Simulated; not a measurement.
# A hop: V_F in SrBrF

An F vacancy in SrBrF (P4/nmm), in a supercell of 48 atoms with charge +1. A path for an F atom between two relaxed sites was found by the nudged elastic band method with five images, the highest of which climbs to the saddle (PBEsol). Points are images; the line only guides the eye.

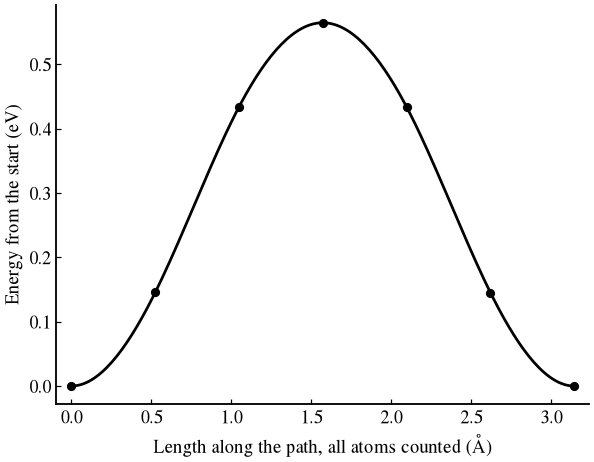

The barrier is 0.56 eV, the same both ways to within 0.01 eV. At the highest image the moving F atom is 2.28 Å from its nearest neighbour, a Sr atom, against 2.52 Å at the start. With an assumed attempt frequency of 10¹³ per second, that means about 2.0 × 10⁷ hops per second at 500 K. Charged cells stand in a uniform background. Whether SrBrF takes this structure at room conditions isn't tested here.

Unless a measurement is named, the values are calculated.

The run (nudged elastic band, PBEsol, Sr16Br16F15, 47 atoms, charge +1, k-mesh 1×1×1, cutoff 420 eV) took 4.2 min on 4 threads of Intel Xeon 6975P-C (Granite Rapids), shared host.
